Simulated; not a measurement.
# Lattice vibrations of EuZn along high-symmetry lines

EuZn (space group Pm3̄m, No. 221), a = 3.650 Å. The plot shows phonons computed with PBEsol by density-functional perturbation theory on 4 × 4 × 4 wavevectors (a plane-wave cutoff of 420 eV and 12 × 12 × 12 k-points), at the computed lattice constants. The density of states beside it is slightly smoothed.

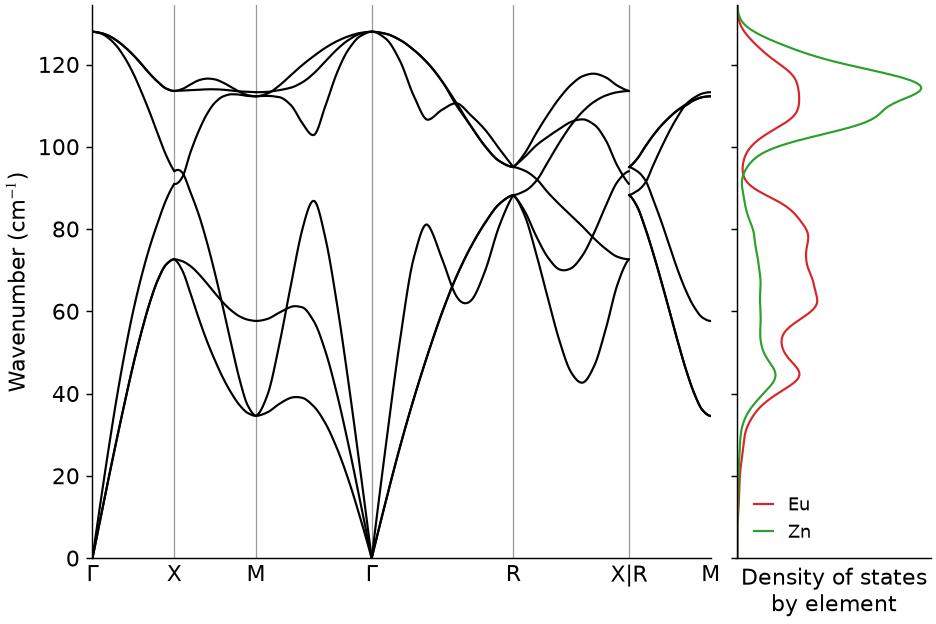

The highest frequency on these lines is 128 cm⁻¹, at Γ. Half of the modes lie below 92.0 cm⁻¹, and the density of states is highest near 114 cm⁻¹. The slopes of the acoustic branches next to Γ give speeds of sound towards X of 2.2 km/s for the two transverse waves and 3.0 km/s for the longitudinal one. At 300 K the thermal energy kT corresponds to 209 cm⁻¹; the harmonic heat capacity then reaches 98 % of the classical 3R per mole of atoms.

The run is spin-polarised and ferromagnetic; other magnetic orders weren't compared here.

The run (DFPT phonons, PBEsol, spin-polarised, EuZn, 2 atoms, k-mesh 12×12×12, cutoff 420 eV, q-mesh 4×4×4) took 5.4 min on 8 threads of Intel Xeon Platinum 8488C (Sapphire Rapids), shared host.
